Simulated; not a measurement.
**ZnFe3C: which magnetic order is lowest**

Aim: find out whether ZnFe3C carries moments, and which collinear order costs least.

Method: PBEsol; plane-wave spin-polarised DFT, collinear, PAW, self-consistent single point; PAW set soft_1.

### Step 1. Set-up

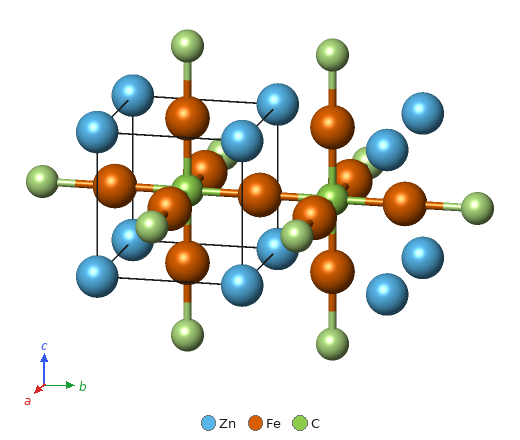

The cell as given, slightly off an axis (zinc blue, iron orange, carbon green). 1×2×1 cells are drawn. Some periodic images of atoms are drawn too.

### Step 2. Order 1, typed as ferro +++

The first start has every moment pointing the same way.

File input.yaml:

```yaml
crystal:
  lattice:
    - [3.77289, 0.0, 0.0]
    - [0.0, 3.77289, 0.0]
    - [0.0, 0.0, 3.77289]
  atoms:
    - { symbol: Zn, position: [0.0, 0.0, 0.0] }
    - { symbol: Fe, position: [0.5, 0.0, 0.5], spin: 2.8 }
    - { symbol: Fe, position: [0.0, 0.5, 0.5], spin: 2.8 }
    - { symbol: Fe, position: [0.5, 0.5, 0.0], spin: 2.8 }
    - { symbol: C, position: [0.5, 0.5, 0.5] }
magnetization:
  spin_polarized: true
kpoints:
  mp_grid: { grid: [10, 10, 10] }
hamiltonian:
  xc: pbesol
  pseudopotentials: { kind: paw, paw: { folder: soft_1 }, xc_functional: pbe }
scf:
  occupations: { method: fermi_dirac, width: 0.1 }
  lower_state_search: "off"
checkpoint:
  write: ground.run
  compress: false
  write_wavefunctions: false
  write_every: 100000
```

Launch:

```console
$ dft run input.yaml --threads 4 --pin off --max-ram 8192MiB --backend cpu --events-out ev --progress --plain --runs-dir out
```

Numbers of over 12 decimals in the logs are rounded to 6 here.

Output:

```text
Engine: dft, aarch64-unknown-linux-gnu
Pseudopotentials: kind: paw
Pseudopotential: Zn, paw, valence charge 12, recommended cutoff 420 eV (normal), soft_1/Zn.paw
Pseudopotential: Fe, paw, valence charge 16, recommended cutoff 420 eV (normal), soft_1/Fe.paw
Pseudopotential: C, paw, valence charge 4, recommended cutoff 420 eV (normal), soft_1/C.paw
Functional definition: PBEsol
  exchange = pbesol_x
  correlation = pbesol_c
Crystal: 5 atoms, lattice volume = 53.706 Å³
Basis set: ecut = 420 eV, 1021 PW (Γ)
Bands: 44, of which v1, the nominal top of the filled ones, is band 32 counted from 1 (31 counted from 0)
Symmetry: 48 space group operations
Space group: Pm-3m (ITA 221), of the structure as read, at distance tolerance 3.8e-5 Å
Magnetic group: BNS 221.92 (UNI 1594), of the structure as read, at distance tolerance 3.8e-5 Å
k-points: 56 of 1000
Non-local potential: Zn, projectors of the file, l = 0: 2, l = 1: 2, l = 2: 3, l = 3: 1
Non-local potential: Fe, projectors of the file, l = 0: 3, l = 1: 2, l = 2: 3, l = 3: 1
Non-local potential: C, projectors of the file, l = 0: 2, l = 1: 2, l = 2: 1
PAW form: soft (Blöchl's): semilocal exchange-correlation on the pseudo side does not see the compensation charge
PAW frozen core: Zn, regenerated for the run's functional, and the local potential with it (the file was generated under x = pbe(κ = 0.804, μ = 0.219515), c = pbe(β = 0.066725))
PAW frozen core: Fe, regenerated for the run's functional, and the local potential with it (the file was generated under x = pbe(κ = 0.804, μ = 0.219515), c = pbe(β = 0.066725))
PAW frozen core: C, regenerated for the run's functional, and the local potential with it (the file was generated under x = pbe(κ = 0.804, μ = 0.219515), c = pbe(β = 0.066725))
PAW one-centre angular grid: Zn, 590 points (default); XC on 64 Gauss nodes
PAW one-centre angular grid: Fe, 590 points (default); XC on 64 Gauss nodes
PAW one-centre angular grid: C, 110 points (default); XC on 64 Gauss nodes
Initial density: superposition of atomic densities (chi_scale 0.1, normalization cell, long waves kept (reshape's long-wave potential 0.00 eV rms))
Starting moments: Σ|m| = 8.4 μB on 3 of 5 sites
Initial wavefunctions: pseudopotential atomic-orbital guess
Functional: x = pbesol(κ = 0.804, μ = 0.123457), c = pbesol(β = 0.046)
SCF iter   1: F=—  HF=-16875.430861 eV  |F-HF|=—  |Δ(HF+E_count)|=         —  Δρ=6.71e-2 (↑5.66e-2 ↓6.71e-2)  dr2=7.61e0  dr2_m=8.86e-1  M=6.534 μB ∫|m|=6.852 μB  β_m=0.30  ethr=3.10e-3  ⟨swp⟩=6.6  Hψ=19029  notcnv=0  defer=1
preconditioner: auto → Kerker (q_TF=auto, 2.809 Å⁻¹)  [metal: Δε(μ)=0.010 eV  Ē_g=9.138 eV  σ=0.100 eV  W_gap=0.03  n_scr=18 (ndim 8)  ℏωp=32.0 eV  f_vac=0.000  D(μ)=5.03/eV (n_scr^D=80)]
spin=Collinear: Kerker preconditioning applied to the charge; magnetization (m = ρ↑ − ρ↓) channel mixes plain (no charge-response kernel on spin).
SCF iter   2: F=—  HF=-16874.669405 eV  |F-HF|=—  |Δ(HF+E_count)|=   7.61e-1  Δρ=4.61e-2 (↑4.61e-2 ↓4.31e-2)  dr2=2.73e0  dr2_m=7.24e-1  M=6.172 μB ∫|m|=6.612 μB  β_m=0.30  ethr=3.10e-3  ⟨swp⟩=2.1  Hψ=8803  notcnv=0  defer=271
SCF iter   3: F=—  HF=-16874.220719 eV  |F-HF|=—  |Δ(HF+E_count)|=   4.49e-1  Δρ=3.99e-2 (↑3.75e-2 ↓3.99e-2)  dr2=6.40e-1  dr2_m=6.74e-1  M=5.759 μB ∫|m|=6.328 μB  β_m=0.30  ethr=3.10e-3  ⟨swp⟩=2.1  Hψ=6535  notcnv=0  defer=275
SCF iter   4: F=—  HF=-16874.167585 eV  |F-HF|=—  |Δ(HF+E_count)|=   5.31e-2  Δρ=3.58e-2 (↑3.58e-2 ↓3.51e-2)  dr2=1.63e-1  dr2_m=5.80e-1  M=5.443 μB ∫|m|=6.099 μB  β_m=0.30  ethr=1.00e-3  ⟨swp⟩=2.2  Hψ=6466  notcnv=0  defer=278
SCF iter   5: F=—  HF=-16874.205219 eV  |F-HF|=—  |Δ(HF+E_count)|=   3.76e-2  Δρ=3.18e-2 (↑3.18e-2 ↓2.84e-2)  dr2=1.86e-2  dr2_m=4.39e-1  M=5.230 μB ∫|m|=5.939 μB  β_m=0.30  ethr=2.54e-4  ⟨swp⟩=2.1  Hψ=8653  notcnv=0  defer=293
SCF iter   6: F=—  HF=-16874.257228 eV  |F-HF|=—  |Δ(HF+E_count)|=   5.20e-2  Δρ=2.69e-2 (↑2.69e-2 ↓2.59e-2)  dr2=5.92e-3  dr2_m=3.41e-1  M=5.045 μB ∫|m|=5.785 μB  β_m=0.30  ethr=2.90e-5  ⟨swp⟩=2.2  Hψ=8454  notcnv=0  defer=292
SCF iter   7: F=—  HF=-16874.294784 eV  |F-HF|=—  |Δ(HF+E_count)|=   3.76e-2  Δρ=2.43e-2 (↑2.43e-2 ↓2.34e-2)  dr2=3.54e-3  dr2_m=2.78e-1  M=4.873 μB ∫|m|=5.635 μB  β_m=0.30  ethr=9.26e-6  ⟨swp⟩=1.7  Hψ=5820  notcnv=0  defer=292
SCF iter   8: F=—  HF=-16874.322223 eV  |F-HF|=—  |Δ(HF+E_count)|=   2.74e-2  Δρ=2.11e-2 (↑2.11e-2 ↓2.10e-2)  dr2=8.26e-4  dr2_m=2.18e-1  M=4.733 μB ∫|m|=5.506 μB  β_m=0.30  ethr=5.53e-6  ⟨swp⟩=2.3  Hψ=6793  notcnv=0  defer=292
SCF iter   9: F=—  HF=-16874.344866 eV  |F-HF|=—  |Δ(HF+E_count)|=   2.26e-2  Δρ=1.91e-2 (↑1.87e-2 ↓1.91e-2)  dr2=5.64e-4  dr2_m=1.76e-1  M=4.606 μB ∫|m|=5.387 μB  β_m=0.30  ethr=1.29e-6  ⟨swp⟩=2.1  Hψ=7765  notcnv=0  defer=292
SCF iter  10: F=—  HF=-16874.362087 eV  |F-HF|=—  |Δ(HF+E_count)|=   1.72e-2  Δρ=1.67e-2 (↑1.66e-2 ↓1.67e-2)  dr2=6.81e-4  dr2_m=1.36e-1  M=4.508 μB ∫|m|=5.287 μB  β_m=0.30  ethr=8.81e-7  ⟨swp⟩=2.3  Hψ=8092  notcnv=0  defer=292
[...]
SCF iter  12: F=—  HF=-16874.384034 eV  |F-HF|=—  |Δ(HF+E_count)|=   9.28e-3  Δρ=1.23e-2 (↑1.22e-2 ↓1.23e-2)  dr2=7.09e-5  dr2_m=7.38e-2  M=4.372 μB ∫|m|=5.138 μB  β_m=0.30  ethr=6.83e-7  ⟨swp⟩=2.2  Hψ=7707  notcnv=0  defer=288
Mixer restart at iter 12: flushing history
spin-set hold released at iteration 12 (site moments contracting): the magnetisation degrees of freedom join the quasi-Newton model from the next iteration; the mixer history was flushed
SCF iter  13: F=—  HF=-16874.390822 eV  |F-HF|=—  |Δ(HF+E_count)|=   6.79e-3  Δρ=1.05e-2 (↑1.05e-2 ↓1.04e-2)  dr2=8.88e-5  dr2_m=5.37e-2  M=4.324 μB ∫|m|=5.081 μB  β_m=0.37  ethr=1.11e-7  ⟨swp⟩=2.1  Hψ=8465  notcnv=0  defer=288
SCF iter  14: F=—  HF=-16874.405072 eV  |F-HF|=—  |Δ(HF+E_count)|=   1.43e-2  Δρ=4.09e-3 (↑3.87e-3 ↓4.09e-3)  dr2=8.67e-5  dr2_m=7.74e-3  M=4.188 μB ∫|m|=4.901 μB  β_m=0.65  ethr=1.11e-7  ⟨swp⟩=3.0  Hψ=9652  notcnv=0  defer=288
SCF iter  15: F=—  HF=-16874.407456 eV  |F-HF|=—  |Δ(HF+E_count)|=   2.38e-3  Δρ=4.74e-4 (↑4.74e-4 ↓4.40e-4)  dr2=1.64e-4  dr2_m=4.80e-5  M=4.116 μB ∫|m|=4.791 μB  β_m=0.67  ethr=1.11e-7  ⟨swp⟩=2.9  Hψ=9220  notcnv=0  defer=288
SCF iter  16: F=—  HF=-16874.407473 eV  |F-HF|=—  |Δ(HF+E_count)|=   1.77e-5  Δρ=2.52e-4 (↑2.51e-4 ↓2.52e-4)  dr2=4.92e-5  dr2_m=1.77e-5  M=4.118 μB ∫|m|=4.791 μB  β_m=0.68  ethr=1.11e-7  ⟨swp⟩=2.0  Hψ=8325  notcnv=0  defer=288
SCF iter  17: F=—  HF=-16874.407483 eV  |F-HF|=—  |Δ(HF+E_count)|=   9.88e-6  Δρ=1.50e-4 (↑6.35e-5 ↓1.50e-4)  dr2=6.85e-6  dr2_m=4.56e-6  M=4.120 μB ∫|m|=4.790 μB  β_m=0.82  ethr=7.69e-8  ⟨swp⟩=2.1  Hψ=6146  notcnv=0  defer=288
SCF iter  18: F=—  HF=-16874.407487 eV  |F-HF|=—  |Δ(HF+E_count)|=   3.40e-6  Δρ=5.39e-5 (↑2.34e-5 ↓5.39e-5)  dr2=1.40e-6  dr2_m=4.87e-7  M=4.119 μB ∫|m|=4.787 μB  β_m=0.74  ethr=1.07e-8  ⟨swp⟩=2.1  Hψ=6775  notcnv=0  defer=288
SCF iter  19: F=—  HF=-16874.407487 eV  |F-HF|=—  |Δ(HF+E_count)|=   5.73e-8  Δρ=1.53e-5 (↑6.97e-6 ↓1.53e-5)  dr2=1.61e-7  dr2_m=1.38e-8  M=4.119 μB ∫|m|=4.786 μB  β_m=0.67  ethr=2.18e-9  ⟨swp⟩=2.0  Hψ=6301  notcnv=0  defer=288
SCF iter  20: F=-16874.407487 eV  HF=-16874.407487 eV  |F-HF|=3.13e-9  |Δ(HF+E_count)|=   3.72e-8  Δρ=1.83e-6 (↑1.33e-6 ↓1.83e-6)  dr2=5.41e-9  dr2_m=3.22e-10  M=4.119 μB ∫|m|=4.786 μB  ethr=1.56e-10  ⟨swp⟩=3.0  Hψ=10733  notcnv=0
SCF 1 converged in 20 iterations: F = -16874.407487 eV  dr2 = 5.41e-9
  greatest PAW one-centre occupation: 1.001 electrons in one spin orbital (limit 2), on the Fe atom at site 1 (counted from 0), in its partial waves of l = 1
SCF converged after 20 iterations
Magnetization: 4.1187 μB (34.0593 up, 29.9407 down)
Absolute magnetization: 4.7931 μB (∫|ρ↑−ρ↓|, with the PAW one-centre terms)
Spin contamination: 0.0748 ħ² per cell (⟨S²⟩ above its minimum at these occupations)
Per-site moments (μB) at R_I (Å): [(-0.059376, 1.100482), (1.340868, 0.7781585625), (1.340868, 0.7781585625), (1.340868, 0.7781585625), (-0.120508, 0.7781585625)]
Free energy (F): -16874.407487 eV
Harris-Foulkes:  -16874.407487 eV  (|F-HF|=3.13e-9)
Internal energy: -16874.278819 eV  (E = F + TS)
E sigma→0 (E₀):  -16874.343153 eV
Entropy (-TS):   -0.128668 eV (-25.734 meV/atom)
Fermi energy:    16.025108 eV
--- Per-component energies (eV) ---
  E_band       = -618.161081
  E_kinetic    = 1231.318161
  E_local      = -8628.264032  (includes V_loc(G=0)·N_el)
  E_nonlocal   = 1713.439610
  E_hartree    = 3497.917052
  E_xc         = -456.602643
  E_vxc        = -537.672190  (∫ρ·V_xc dr)
  E_paw        = -6003.583725  (= ΣΔE_a)
  E_vpaw       = -1392.810379  (= ΣTr[D̂ρ^β])
  E_aug_tail   = -0.002916  (compensation charges beyond the density's cutoff)
  E_ewald      = -8229.856388
  E_core_change = 1.356062  (= ΣΔE_core)
  E_smearing   = -0.128668  (= −TS)
  E_closure    = 0.000000  (closes the sum)
  Σ components = -16874.407487   (vs F -16874.407487, Δ=0.00e0)
```

Run time: 7.7 s. Hardware: 4 threads of Arm Neoverse V1, shared host; peak memory 0.44 GiB.

In the SCF lines HF is the Harris–Foulkes energy and dr2 the Hartree energy of the density residual, in eV; the loop may stop once dr2 is under the threshold and the program's other checks hold. Hψ counts applications of the Hamiltonian.

Site moment by atom:

| atom | site moment (μB) |
| --- | --- |
| Zn1 | -0.06 |
| Fe2 | 1.34 |
| Fe3 | 1.34 |
| Fe4 | 1.34 |
| C5 | -0.12 |

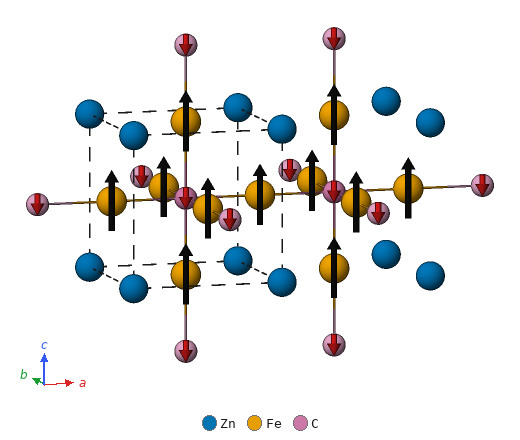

Site moment as arrows, the longest 1.34 μB. Up and down stand for the sign. Arrows give size and sign along the axis of quantisation, drawn up and down the page. Each arrow also spans its atom, so small moments look longer than they are. The two directions have two colours. 2×1×1 cells are drawn. Some periodic images of atoms are drawn too.

The run ends ferromagnetic, with moments up to 1.34 μB.

### Step 3. Order 2, typed as ferri ++−

Opposed moments come next; the k mesh has the same density, so that energies compare.

Edit input.yaml of step 2 so:

```diff
@@ -9,3 +9,3 @@
     - { symbol: Fe, position: [0.0, 0.5, 0.5], spin: 2.8 }
-    - { symbol: Fe, position: [0.5, 0.5, 0.0], spin: 2.8 }
+    - { symbol: Fe, position: [0.5, 0.5, 0.0], spin: -2.8 }
     - { symbol: C, position: [0.5, 0.5, 0.5] }
```

Output:

```text
[...]
Crystal: 5 atoms, lattice volume = 53.706 Å³
Basis set: ecut = 420 eV, 1021 PW (Γ)
Bands: 44, of which v1, the nominal top of the filled ones, is band 32 counted from 1 (31 counted from 0)
Symmetry: 16 space group operations
[...]
k-points: 126 of 1000
[...]
Starting moments: Σ|m| = 8.4 μB on 3 of 5 sites
[...]
SCF iter   1: F=—  HF=-16875.297310 eV  |F-HF|=—  |Δ(HF+E_count)|=         —  Δρ=6.61e-2 (↑6.12e-2 ↓6.61e-2)  dr2=7.66e0  dr2_m=9.98e-1  M=2.383 μB ∫|m|=6.794 μB  β_m=0.30  ethr=3.10e-3  ⟨swp⟩=5.7  Hψ=41919  notcnv=0  defer=34
[...]
SCF iter  15: F=—  HF=-16874.076619 eV  |F-HF|=—  |Δ(HF+E_count)|=   1.33e-2  Δρ=2.05e-2 (↑2.05e-2 ↓7.99e-3)  dr2=1.31e-1  dr2_m=9.35e-2  M=2.482 μB ∫|m|=4.954 μB  β_m=0.30  ethr=2.94e-6  ⟨swp⟩=2.0  Hψ=14632  notcnv=0  defer=680
[...]
spin-set hold released at iteration 15 (site moments' squared step at or under half its running peak, from the soft ceiling on): the magnetisation degrees of freedom join the quasi-Newton model from the next iteration; the mixer history was flushed
SCF iter  16: F=—  HF=-16874.105427 eV  |F-HF|=—  |Δ(HF+E_count)|=   2.88e-2  Δρ=2.81e-2 (↑7.35e-3 ↓2.81e-2)  dr2=7.06e-1  dr2_m=5.47e-2  M=2.341 μB ∫|m|=4.867 μB  β_m=0.19  ethr=2.94e-6  ⟨swp⟩=2.8  Hψ=21821  notcnv=0  defer=682  recentre
[...]
SCF iter  41: F=-16874.407487 eV  HF=-16874.407487 eV  |F-HF|=1.66e-8  |Δ(HF+E_count)|=   6.47e-9  Δρ=3.54e-6 (↑3.54e-6 ↓2.78e-6)  dr2=1.71e-8  dr2_m=9.05e-10  M=4.119 μB ∫|m|=4.786 μB  ethr=4.45e-11  ⟨swp⟩=1.0  Hψ=27232  notcnv=0
SCF 1 converged in 41 iterations: F = -16874.407487 eV  dr2 = 1.71e-8
[...]
SCF converged after 41 iterations
an eigenvalue changed by more than its tolerance at an iteration that met the thresholds in force, so the SCF went on 1 time: the last check found none over its tolerance
Magnetization: 4.1187 μB (34.0593 up, 29.9407 down)
Absolute magnetization: 4.7932 μB (∫|ρ↑−ρ↓|, with the PAW one-centre terms)
[...]
Per-site moments (μB) at R_I (Å): [(-0.059377, 1.100482), (1.340834, 0.7781585625), (1.340834, 0.7781585625), (1.340947, 0.7781585625), (-0.120508, 0.7781585625)]
Free energy (F): -16874.407487 eV
[...]
Internal energy: -16874.278819 eV  (E = F + TS)
E sigma→0 (E₀):  -16874.343153 eV
Entropy (-TS):   -0.128667 eV (-25.733 meV/atom)
Fermi energy:    16.025089 eV
[...]
```

It took 34 s on 4 threads; peak memory 0.61 GiB.

Site moment by atom:

| atom | site moment (μB) |
| --- | --- |
| Zn1 | -0.06 |
| Fe2 | 1.34 |
| Fe3 | 1.34 |
| Fe4 | 1.34 |
| C5 | -0.12 |

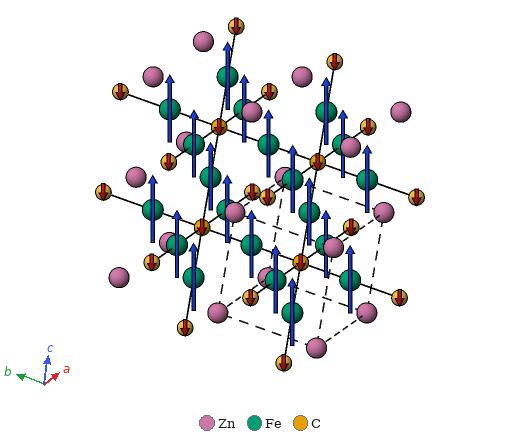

Site moment as arrows, the longest 1.34 μB. Up and down stand for the sign. Arrows give size and sign along the axis of quantisation, drawn up and down the page. Each arrow also spans its atom, so small moments look longer than they are. The two directions have two colours. 1×2×2 cells are drawn. Some periodic images of atoms are drawn too.

The run ends ferromagnetic, with moments up to 1.34 μB; some typed moments turned over.

### Step 4. Order 3, typed as antiferro q=(0,1/2,1/2) +−+−+−

Wavevectors q are in fractions of the reciprocal vectors of the first cell as typed.

The cell is doubled to 10 atoms to hold this order.

input.yaml, the sections that differ from step 3:

```yaml
crystal:
  lattice:
    - [3.77289, 0.0, 0.0]
    - [0.0, 7.54578, 0.0]
    - [0.0, 3.77289, 3.77289]
  atoms:
    - { symbol: Zn, position: [0.0, 0.0, 0.0] }
    - { symbol: Zn, position: [0.0, 0.5, 0.0] }
    - { symbol: Fe, position: [0.5, 0.75, 0.5], spin: 2.8 }
    - { symbol: Fe, position: [0.5, 0.25, 0.5], spin: -2.8 }
    - { symbol: Fe, position: [0.0, 0.0, 0.5], spin: 2.8 }
    - { symbol: Fe, position: [0.0, 0.5, 0.5], spin: -2.8 }
    - { symbol: Fe, position: [0.5, 0.25, 0.0], spin: 2.8 }
    - { symbol: Fe, position: [0.5, 0.75, 0.0], spin: -2.8 }
    - { symbol: C, position: [0.5, 0.0, 0.5] }
    - { symbol: C, position: [0.5, 0.5, 0.5] }
kpoints:
  mp_grid: { grid: [10, 5, 10] }
# magnetization, hamiltonian, scf, checkpoint: as in step 3
```

Output:

```text
[...]
Crystal: 10 atoms, lattice volume = 107.412 Å³
Basis set: ecut = 420 eV, 2077 PW (Γ)
Bands: 87, of which v1, the nominal top of the filled ones, is band 64 counted from 1 (63 counted from 0)
Symmetry: 4 space group operations
[...]
k-points: 108 of 500 (time reversal used)
[...]
Starting moments: Σ|m| = 16.8 μB on 6 of 10 sites
[...]
Free energy (F): -33748.509314 eV
[...]
Internal energy: -33748.174601 eV  (E = F + TS)
E sigma→0 (E₀):  -33748.341958 eV
Entropy (-TS):   -0.334713 eV (-33.471 meV/atom)
Fermi energy:    15.980974 eV
[...]
[key lines of the parts left out:]
SCF converged after 25 iterations
Magnetization: 0.0000 μB (64.0000 up, 64.0000 down)
```

Elapsed: 77 s, on 4 threads; peak memory 1.3 GiB; 5.1 min of CPU time.

Site moment by atom:

| atom | site moment (μB) |
| --- | --- |
| Zn1 | 0.00 |
| Zn2 | 0.00 |
| Fe3 | 1.18 |
| Fe4 | -1.18 |
| Fe5 | 1.56 |
| Fe6 | -1.56 |
| Fe7 | 1.18 |
| Fe8 | -1.18 |
| C9 | -0.02 |
| C10 | 0.02 |

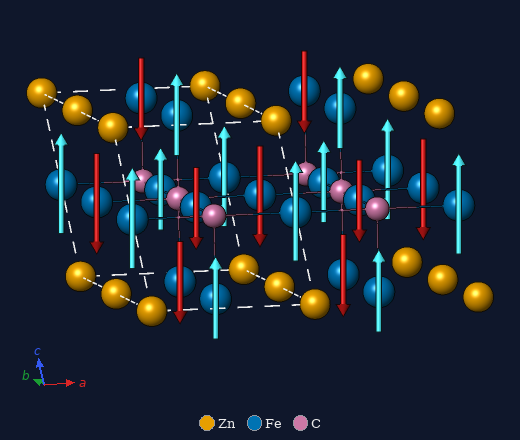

Site moment as arrows, the longest 1.56 μB. Up and down stand for the sign. Arrows give size and sign along the axis of quantisation, drawn up and down the page. The two directions have two colours. 2×1×1 cells are drawn. Some periodic images of atoms are drawn too.

The run ends antiferromagnetic, with moments up to 1.56 μB, 30.6 meV an atom above the first run in free energy.

(Continued in part 2 of 2.)

[Logs and program files are shortened in this print: banners, set-up blocks, solver, clock and traceback lines can be left out without a mark of their own.]

[Logs are printed without paths, hosts, clocks, repeated set-up lines and the standing remarks that a program may print on its own settings, such as how far it seeks lower states.]

[Hosts, paths, dates, database ids (printed as entryN), source tags and the programs' standing remarks are cut or masked in the printed files.]

[Where a cell is said to come from a database of computed structures, the database is the Materials Project.]
